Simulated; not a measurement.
# Single-point calculation of C4BrCoO4

System: C4BrCoO4 (CoBr(CO)4).
Method: RKS PBE0-D4/def2-TZVP.

The geometry comes from this level: PBE0-D4/def2-SVP.

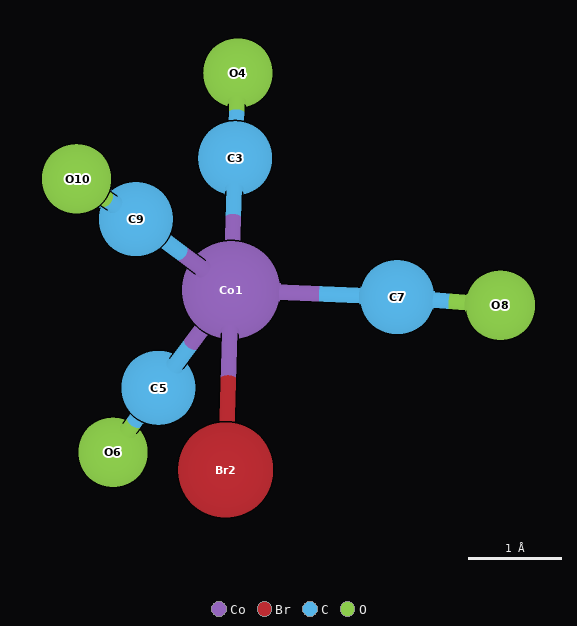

Figure 1. The structure as given in the input (ball-and-stick view, seen at a tilt; atoms are numbered from 1 in the order of the input). Sticks mark near contacts. Bond lengths as drawn: Br–Co 2.40 Å, C–Co 1.76 to 1.82 Å and C–O 1.14 Å.

### Key numbers

- outcome: converged
- total energy: −119989.0271 eV
- mean-field energy: −119988.6854 eV
- dispersion energy: −0.3416 eV
- SCF solution under orbital rotations: stable
- HOMO: −7.43 eV
- LUMO: −2.60 eV
- hardware: 4 threads of Arm Neoverse V2, 23 GiB of memory available, shared host
- wall time: 14 s (CPU time 54 s)
- peak memory: 1.5 GiB

### The input
```yaml
crystal:
  periodic: [false, false, false]
  atoms:
    - {symbol: Co, position_ang: [-0.000779, 0.000700, 0.092485]}
    - {symbol: Br, position_ang: [-0.003812, -0.002444, 2.493701]}
    - {symbol: C, position_ang: [-0.000112, 0.004911, -1.668016]}
    - {symbol: O, position_ang: [0.000255, 0.007754, -2.804685]}
    - {symbol: C, position_ang: [1.810717, -0.001207, 0.243889]}
    - {symbol: O, position_ang: [2.937124, -0.003717, 0.389119]}
    - {symbol: C, position_ang: [-0.907099, 1.568894, 0.244563]}
    - {symbol: O, position_ang: [-1.470591, 2.544308, 0.389367]}
    - {symbol: C, position_ang: [-0.902972, -1.570614, 0.238808]}
    - {symbol: O, position_ang: [-1.462732, -2.548576, 0.380759]}
basis:
  gaussian: {orbitals: def2-TZVP, initial_orbitals: start.molden}
hamiltonian: {xc: pbe0, dispersion: d4}
scf: {omitted_lower_state_checks: [starts]}
output: {orbitals: {seedname: orbitals}}
```

Launch command:
```bash
dft run in.yaml --threads 4 --pin off --events-out ev --progress --plain --max-ram 4787MiB
```

### What the program printed
```
Functional definition: PBE0
  name "PBE0"
  cite "Adamo & Barone, J. Chem. Phys. 110, 6158 (1999) doi:10.1063/1.478522"
  cite "Perdew, Burke & Ernzerhof, Phys. Rev. Lett. 77, 3865 (1996) doi:10.1103/PhysRevLett.77.3865"
  parent pbe
  parameter a = 0.25
  parameter kappa = 0.804
  parameter beta = 0.06672455060314922
  exchange = (1 - a)*pbe_x(kappa = kappa, mu = beta*pi^2/3) + a*exact_x
  correlation = pbe_c(beta = beta)
these checks for a lower state are left out or cut short: starts
2272 factors; their error is unknown
mean field evaluation 1: about -119980.6424 eV, gradient 2.5e2 eV
mean field evaluation 2: about -119987.9164 eV, gradient 8.3e0 eV
mean field evaluation 4: about -119988.6850 eV, gradient 5.7e-1 eV
mean field evaluation 8: about -119988.6854 eV, gradient 2.1e-5 eV
mean field -119988.68540397 eV, -4409.5028573437 hartree, gradient 2.1e-5 eV, S^2 0.000000; 0 other end points of the search recorded, 0 dependent functions left out
reference -119988.68543396 eV, -4409.5028584459 hartree; 59, 59 occupied and 282, 282 virtual orbitals, 2272 factors
Total energy: -119989.02707291 eV, -4409.5154134457 hartree
Checks for a lower state left out: starts
```

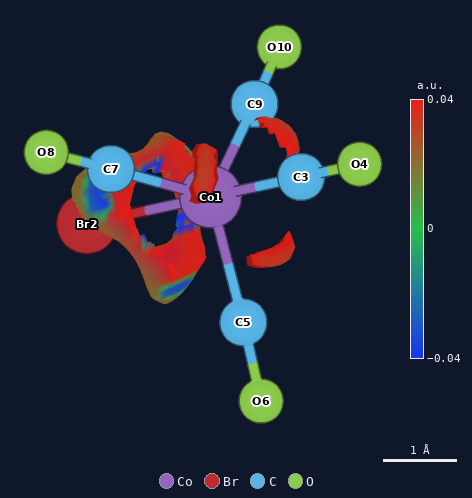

Figure 2. Non-covalent interaction (NCI) plot: the surface where the reduced density gradient is 0.5, for densities under 0.05 a.u., coloured by sign(λ₂)ρ; seen at an oblique angle.

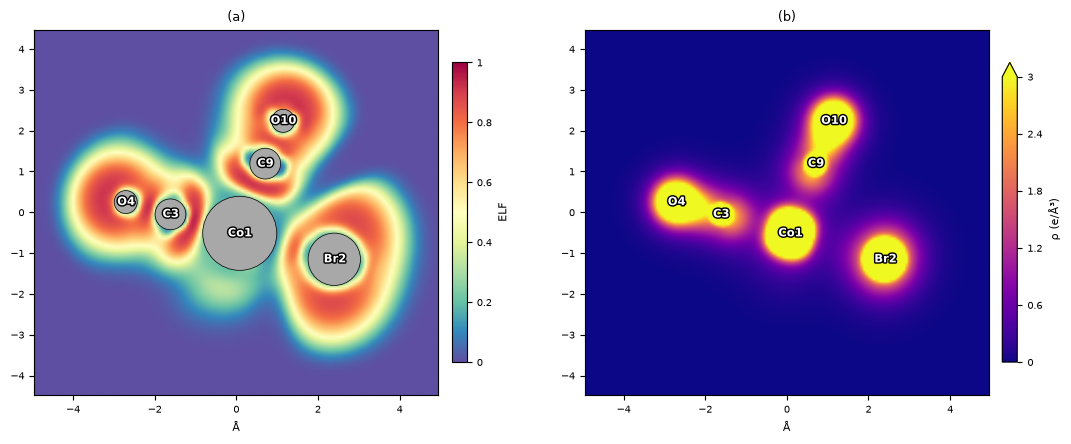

Figure 3. (a) ELF; (b) total electron density on the plane of atoms Br2, Co1 and C9. Grey discs, where drawn, cover atomic cores. Atoms in the plane: Co, Br, C and O. C–O (1.14 Å): ρ is about 4.1 e/Å³ halfway; the ELF peaks at about 0.90 between the atoms (a double or triple bond). C–Co (1.76 Å): ρ is about 1 e/Å³ halfway; the ELF peaks at about 0.95 in the valence shell of C, 0.6 Å from its nucleus, and is about 0.25 at the midpoint. C–Co (1.82 Å): ρ at the midpoint is about 0.96 e/Å³; the ELF peaks at about 0.90 in the valence shell of C, 0.6 Å from its nucleus, and is about 0.25 at the midpoint.

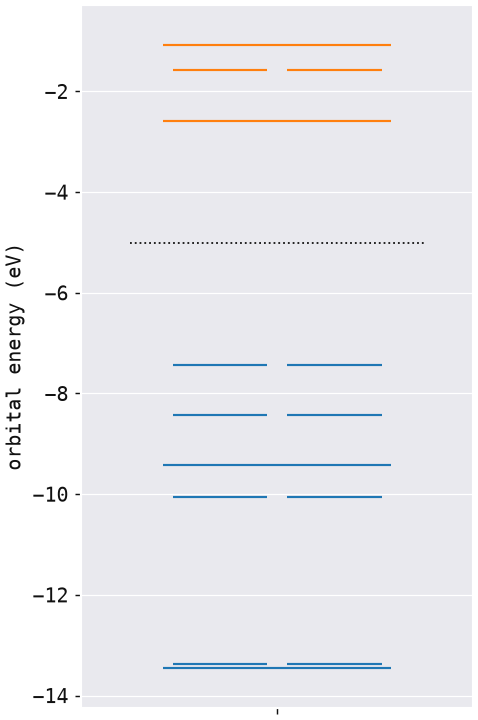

Figure 4. Orbital energies near the frontier; the dotted line parts filled from empty levels, and levels within 0.02 eV of each other stand side by side. Highest filled −7.43 eV, lowest empty −2.60 eV, 4.83 eV apart.
